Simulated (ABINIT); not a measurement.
# A GW run on SnSe2 (P-3m1) in ABINIT, with inputs changed

A base run on SnSe2 (P-3m1), then changed inputs.

Main program and level: ABINIT 10.8.3; PBE and many-body steps on it, plane waves.

## (1) Set-up

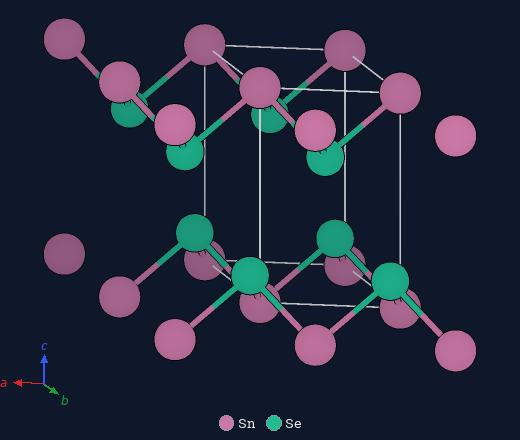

The starting structure, seen from a free direction (tin pink, selenium teal). 2×2×1 cells are drawn. Bonds to atoms that aren't drawn are left out. Some periodic images of atoms are drawn too.

The cell and positions come from the Crystallography Open Database and are kept as given unless a step says otherwise.

## (2) Screening, 3×3×2 mesh, 265 bands, screening to 190.5 eV

This step: ABINIT 10.8.3; RPA screening on PBE, plane waves, norm-conserving pseudopotentials.

The RPA dielectric matrix is built and inverted for each q.

File run.abi:

```
acell 3*1.0 Angstrom
rprim 
  3.810999999987 0.000000000003 0.000000000000
  -1.905499999996 3.300422813810 0.000000000000
  0.000000000000 0.000000000000 6.136000000000
ntypat 2
znucl 50 34
natom 3
typat 1 2 2
xred 
  0.000000000000 0.000000000000 0.000000000000
  0.333333333333 0.666666666667 0.249000000000
  0.666666666667 0.333333333333 0.751000000000
pp_dirpath "pseudos"
pseudos "Sn.upf, Se.upf"
ecut 48
ngkpt 3 3 2
nshiftk 1
shiftk 0 0 0
kptopt 1
chksymbreak 0
istwfk *1
occopt 1
irdwfk 1
optdriver 3
nband 265
ecuteps 7
inclvkb 2
awtr 1
symchi 1
indata_prefix "in"
outdata_prefix "out"
tmpdata_prefix "tmp"
```

Command:

```sh
$ OMP_NUM_THREADS=1 mpirun -n 8 abinit run.abi > log
```

The log of the run:

```text
.Version 10.8.3 of ABINIT. v10.8.2 released Aug 2026.

 Symmetries : space group P-3 m 1 (#164); Bravais hP (primitive hexag.)
[... echo of the input left out ...]
== DATASET  1 ==================================================================
-   mpi_nproc: 8, omp_nthreads: 1 (-1 if OMP is not activated)

--- !DatasetInfo
iteration_state: {dtset: 1, }
dimensions: {natom: 3, nkpt: 6, mband: 265, nsppol: 1, nspinor: 1, nspden: 1, mpw: 8305, }
cutoff_energies: {ecut:  48.0, pawecutdg:  -1.0, }
electrons: {nelect:   7.00000000E+01, charge:   0.00000000E+00, occopt:   1.00000000E+00, tsmear:   1.00000000E-02, }

 SCREENING: Calculation of the susceptibility and dielectric matrices

 Based on a program developped by R.W. Godby, V. Olevano, G. Onida, and L. Reining.
 Incorporated in ABINIT by V. Olevano, G.-M. Rignanese, and M. Torrent.
.Using double precision arithmetic ; gwpc =  8

[... cell and pseudopotentials left out ...]
--------------------------------------------------------------------------------

 ==== K-mesh for the wavefunctions ====
 Number of points in the irreducible wedge :     6
[... list of points left out ...]
 Together with 12 symmetry operations and time-reversal symmetry
 yields    18 points in the full Brillouin Zone.

 ==== Q-mesh for the screening function ====
 Number of points in the irreducible wedge :     6
[... list of points left out ...]
 Together with 12 symmetry operations and time-reversal symmetry
 yields    18 points in the full Brillouin Zone.

 setmesh: FFT mesh size selected  =    27x   27x   50
          total number of points  =        36450

 vcoul_init : cutoff-mode = AUXILIARY_FUNCTION
 q-points for optical limit:   1
     1)      0.000010    0.000020    0.000030

- screening: taking advantage of time-reversal symmetry
- Maximum band index for partially occupied states nbvw = 35
- Remaining bands to be divided among processors   nbcw = 230
- Number of bands treated by each node ~28

 Number of electrons calculated from density =   70.0000; Expected =   70.0000
 average of density, n =  0.134403
 r_s =    1.2111
 omega_plasma =   35.3638 [eV]

 calculating chi0 at frequencies [eV] :
  1    0.000000E+00    0.000000E+00
  2    0.000000E+00    3.536384E+01

--------------------------------------------------------------------------------
  q-point number  1        q = ( 0.000000, 0.000000, 0.000000) [r.l.u.]
--------------------------------------------------------------------------------
[... chi0 elements left out ...]
 For q-point:  0.000010 0.000020 0.000030
  dielectric constant =  19.5707
  dielectric constant without local fields =  22.2874

  Average fulfillment of the sum rule on Im[epsilon] for q-point    1 :     54.69  [%]
[... wings left out ...]
  q-point number  2        q = ( 0.333333, 0.000000, 0.000000) [r.l.u.]
--------------------------------------------------------------------------------
[... chi0 elements left out ...]
  Average fulfillment of the sum rule on Im[epsilon] for q-point    2 :     57.45  [%]

 [... 4 further q-points ...]
```

The job ended after 2 min (8 MPI ranks of Arm Neoverse V2, shared host; peak memory 2.9 GiB; 16 min of CPU time).

This step gave:

| Quantity | Value |
| --- | --- |
| ε∞ with local fields, on this mesh, along the program's q direction | 19.57 |
| the same without local fields | 22.29 |
| plasma frequency | 35.36 eV |
| plane waves in the screening matrix | 463 |

Local fields lower ε∞ by 12 %. On a Γ-centred mesh this coarse the value itself is usually too large, while a short band sum pulls it down.

## (3) Base

The self-energy is evaluated for the states that the input lists, and the levels follow from it, in one-shot runs by the linearised quasiparticle equation.

This step: G0W0 on PBE, plane waves, norm-conserving pseudopotentials.

run.abi, as its differences from that of step 2:

```diff
@@ -24,8 +24,15 @@
 irdwfk 1
-optdriver 3
+optdriver 4
 nband 265
+gwcalctyp 0
+ecutsigx 48
+symsigma 1
+nkptgw 1
+kptgw 
+  0.0000000000 0.0000000000 0.0000000000
+bdgw 
+  33 37
 ecuteps 7
-inclvkb 2
-awtr 1
-symchi 1
+irdscr 1
+ppmodel 1
 indata_prefix "in"
```

The log of the run:

```text
.Version 10.8.3 of ABINIT. v10.8.2 released Aug 2026.

 Symmetries : space group P-3 m 1 (#164); Bravais hP (primitive hexag.)
[... echo of the input left out ...]
== DATASET  1 ==================================================================
-   mpi_nproc: 8, omp_nthreads: 1 (-1 if OMP is not activated)

--- !DatasetInfo
iteration_state: {dtset: 1, }
dimensions: {natom: 3, nkpt: 6, mband: 265, nsppol: 1, nspinor: 1, nspden: 1, mpw: 8305, }
cutoff_energies: {ecut:  48.0, pawecutdg:  -1.0, }
electrons: {nelect:   7.00000000E+01, charge:   0.00000000E+00, occopt:   1.00000000E+00, tsmear:   1.00000000E-02, }

 SIGMA: Calculation of the GW corrections

 Based on a program developped by R.W. Godby, V. Olevano, G. Onida, and L. Reining.
 Incorporated in ABINIT by V. Olevano, G.-M. Rignanese, and M. Torrent.
.Using double precision arithmetic ; gwpc =  8

[... cell and pseudopotentials left out ...]
--------------------------------------------------------------------------------

 ==== K-mesh for the wavefunctions ====
 Number of points in the irreducible wedge :     6
[... list of points left out ...]
 Together with 12 symmetry operations and time-reversal symmetry
 yields    18 points in the full Brillouin Zone.

 ==== Q-mesh for screening function ====
 Number of points in the irreducible wedge :     6
[... list of points left out ...]
 Together with 12 symmetry operations and time-reversal symmetry
 yields    18 points in the full Brillouin Zone.

 vcoul_init : cutoff-mode = AUXILIARY_FUNCTION
 q-points for optical limit:   1
     1)      0.000010    0.000020    0.000030
 setmesh: FFT mesh size selected  =    40x   40x   75
          total number of points  =       120000

 Number of electrons calculated from density =   70.0000; Expected =   70.0000
 average of density, n =  0.134403
 r_s =    1.2111
 omega_plasma =   35.3638 [eV]

 === KS Band Gaps ===
  >>>> For spin  1
   Minimum direct gap =   1.0998 [eV], located at k-point      :   0.0000  0.0000  0.0000
   Fundamental gap    =   1.0998 [eV], Top of valence bands at :   0.0000  0.0000  0.0000
                                       Bottom of conduction at :   0.0000  0.0000  0.0000
 SIGMA fundamental parameters:
 PLASMON POLE MODEL  1
 number of plane-waves for SigmaX                 8305
 number of plane-waves for SigmaC and W            463
 number of plane-waves for wavefunctions          8305
 number of bands                                   265
 number of independent spin polarizations            1
 number of spinorial components                      1
 number of k-points in IBZ                           6
 number of q-points in IBZ                           6
 number of symmetry operations                      12
 number of k-points in BZ                           18
 number of q-points in BZ                           18
 number of frequencies for dSigma/dE                 9
 frequency step for dSigma/dE [eV]                0.25
 number of omega for Sigma on real axis              0
 max omega for Sigma on real axis  [eV]           0.00
 zcut for avoiding poles [eV]                     0.10

 EPSILON^-1 parameters (SCR file):
 dimension of the eps^-1 matrix on file            463
 dimension of the eps^-1 matrix used               463
 number of plane-waves for wavefunctions          8305
 number of bands                                   265
 number of q-points in IBZ                           6
 number of frequencies                               2
 number of real frequencies                          1
 number of imag frequencies                          1

 matrix elements of self-energy operator (all in [eV])

 Perturbative Calculation

--- !SelfEnergy_ee
iteration_state: {dtset: 1, }
kpoint     : [   0.000,    0.000,    0.000, ]
spin       : 1
KS_gap     :    1.100
QP_gap     :    1.701
Delta_QP_KS:    0.601
data: !SigmaeeData |
     Band     E0 <VxcDFT>   SigX SigC(E0)      Z dSigC/dE  Sig(E)    E-E0       E
       33   5.249 -14.622 -16.811   1.690   0.789  -0.268 -15.015  -0.393   4.856
       34   5.249 -14.622 -16.811   1.690   0.789  -0.268 -15.015  -0.393   4.856
       35   5.637 -14.683 -16.739   1.542   0.792  -0.263 -15.090  -0.407   5.230
       36   6.737 -13.871 -10.050  -3.582   0.808  -0.237 -13.677   0.194   6.930
       37   8.603 -11.502  -7.047  -4.323   0.813  -0.229 -11.395   0.107   8.710

== END DATASET(S) ==============================================================
================================================================================

 -outvars: echo values of variables after computation  --------
           etotal      0.0000000000E+00
            nband         265
             nkpt           6
          spgroup         164
 [... the other variables as echoed above ...]

 Calculation completed.
```

The job ended after 12 s (8 MPI ranks; peak memory 2.4 GiB).

This step gave:

```yaml
g0w0_gap_on_the_points_computed: 1.700 eV
starting_gap_on_the_mesh: 1.100 eV
k_of_the_valence_top: 0, 0, 0
k_of_the_conduction_bottom: 0, 0, 0
z_at_the_valence_top: 0.792
z_at_the_conduction_bottom: 0.808
least_direct_g0w0_gap_on_the_computed_points: 1.700 eV
```

The gap on the mesh goes from 1.10 eV to 1.70 eV, a correction of +0.60 eV.

## (4) Coulomb singularity

run.abi, as its differences from that of step 3:

```diff
@@ -37,2 +37,3 @@
 ppmodel 1
+gw_icutcoul 3
 indata_prefix "in"
```

The log of the run:

```text
.Version 10.8.3 of ABINIT. v10.8.2 released Aug 2026.

 Symmetries : space group P-3 m 1 (#164); Bravais hP (primitive hexag.)
[... echo of the input left out ...]
== DATASET  1 ==================================================================
-   mpi_nproc: 8, omp_nthreads: 1 (-1 if OMP is not activated)

--- !DatasetInfo
iteration_state: {dtset: 1, }
dimensions: {natom: 3, nkpt: 6, mband: 265, nsppol: 1, nspinor: 1, nspden: 1, mpw: 8305, }
cutoff_energies: {ecut:  48.0, pawecutdg:  -1.0, }
electrons: {nelect:   7.00000000E+01, charge:   0.00000000E+00, occopt:   1.00000000E+00, tsmear:   1.00000000E-02, }

 SIGMA: Calculation of the GW corrections

 Based on a program developped by R.W. Godby, V. Olevano, G. Onida, and L. Reining.
 Incorporated in ABINIT by V. Olevano, G.-M. Rignanese, and M. Torrent.
.Using double precision arithmetic ; gwpc =  8

[... cell and pseudopotentials left out ...]
--------------------------------------------------------------------------------

 ==== K-mesh for the wavefunctions ====
 Number of points in the irreducible wedge :     6
[... list of points left out ...]
 Together with 12 symmetry operations and time-reversal symmetry
 yields    18 points in the full Brillouin Zone.

 ==== Q-mesh for screening function ====
 Number of points in the irreducible wedge :     6
[... list of points left out ...]
 Together with 12 symmetry operations and time-reversal symmetry
 yields    18 points in the full Brillouin Zone.

 vcoul_init : cutoff-mode = CRYSTAL
 q-points for optical limit:   1
     1)      0.000010    0.000020    0.000030
 setmesh: FFT mesh size selected  =    40x   40x   75
          total number of points  =       120000

 Number of electrons calculated from density =   70.0000; Expected =   70.0000
[...]
number of q-points in IBZ                           6
 number of symmetry operations                      12
 number of k-points in BZ                           18
 number of q-points in BZ                           18
 number of frequencies for dSigma/dE                 9
 frequency step for dSigma/dE [eV]                0.25
 number of omega for Sigma on real axis              0
 max omega for Sigma on real axis  [eV]           0.00
 zcut for avoiding poles [eV]                     0.10

 EPSILON^-1 parameters (SCR file):
 dimension of the eps^-1 matrix on file            463
 dimension of the eps^-1 matrix used               463
 number of plane-waves for wavefunctions          8305
 number of bands                                   265
 number of q-points in IBZ                           6
 number of frequencies                               2
 number of real frequencies                          1
 number of imag frequencies                          1

 matrix elements of self-energy operator (all in [eV])

 Perturbative Calculation

--- !SelfEnergy_ee
iteration_state: {dtset: 1, }
kpoint     : [   0.000,    0.000,    0.000, ]
spin       : 1
KS_gap     :    1.100
QP_gap     :    1.695
Delta_QP_KS:    0.595
data: !SigmaeeData |
     Band     E0 <VxcDFT>   SigX SigC(E0)      Z dSigC/dE  Sig(E)    E-E0       E
       33   5.249 -14.622 -16.547   1.565   0.793  -0.262 -14.907  -0.285   4.964
       34   5.249 -14.622 -16.547   1.565   0.793  -0.262 -14.907  -0.285   4.964
       35   5.637 -14.683 -16.474   1.417   0.796  -0.257 -14.981  -0.298   5.338
       36   6.737 -13.871 -10.050  -3.456   0.812  -0.231 -13.574   0.297   7.033
       37   8.603 -11.502  -7.047  -4.198   0.818  -0.223 -11.292   0.210   8.813

== END DATASET(S) ==============================================================
================================================================================

 -outvars: echo values of variables after computation  --------
           etotal      0.0000000000E+00
            nband         265
             nkpt           6
          spgroup         164
 [... the other variables as echoed above ...]

 Calculation completed.
```

Wall time 13 s (8 MPI ranks); peak memory 2.4 GiB; 1.7 min of CPU time.

Numbers from this step:

| Quantity | Value |
| --- | --- |
| G0W0 gap on the points computed | 1.695 eV |
| starting gap on the mesh | 1.100 eV |
| k of the valence top | 0, 0, 0 |
| k of the conduction bottom | 0, 0, 0 |
| Z at the valence top | 0.796 |
| Z at the conduction bottom | 0.812 |
| least direct G0W0 gap on the computed points | 1.695 eV |

Against G0W0 in ABINIT (3×3×2 mesh, 265 bands, screening to 190.5 eV, Godby-Needs plasmon pole), the gap moves by −0.005 eV.

## (5) The runs together

Times are wall times on 8 MPI ranks of Arm Neoverse V2, shared host, good to a factor of about two. A run's time includes the screening step that it read.

| run | mesh | bands | screening cutoff (eV) | DFT gap (eV) | gap on the mesh (eV) | direct (eV) | ε∞ used | time |
| --- | --- | --- | --- | --- | --- | --- | --- | --- |
| base | 3×3×2 | 265 | 190.5 | 1.100 | 1.700 | 1.700 | 19.57 | 2.2 min |
| Coulomb singularity | 3×3×2 | 265 | 190.5 | 1.100 | 1.695 | 1.695 | 19.57 | 2.2 min |

## (6) What came out

```yaml
base: 1.700 eV
coulomb_singularity: 1.695 eV
known_limits: not at the basis limit; no spin-orbit coupling; coarse k mesh
```

In words: Coulomb singularity: −0.005 eV against base (keys changed: gw_icutcoul). Bands and cutoff are finite, so the gap is not at the basis limit. The miss can reach some tenths of an eV and take either sign; the mesh is an error of its own. In the G0W0 runs levels were corrected at 1 k point alone, so a gap called «on the mesh» is the least over those, and an edge elsewhere would be missed. The 3×3×2 mesh is coarse for this cell, which bears on the long-range parts of exchange and screening. The many-body steps are scalar-relativistic: spin-orbit coupling is not in them.

[Paths, hosts, dates, memory and timing lines, banners, echoed tables and standing remarks are left out of the program output.]

[Logs are printed without paths, hosts, clocks, repeated set-up lines and the standing remarks that a program may print on its own settings, such as how far it seeks lower states.]

[Runs of the session that timed out or met a known fault of the program may be left out.]

[Hosts, paths, dates, database ids (printed as entryN), source tags and the programs' standing remarks are cut or masked in the printed files.]

[G0W0 gaps are taken among the corrected bands and points alone; a level outside them can change the order at an edge.]

[Where the unnamed code stands beside ABINIT at settings called matched, ABINIT's density can come from a denser mesh and the files from another edition; pairs whose starting gaps differed by over 0.03 eV were left out, so agreement reads better than it is.]
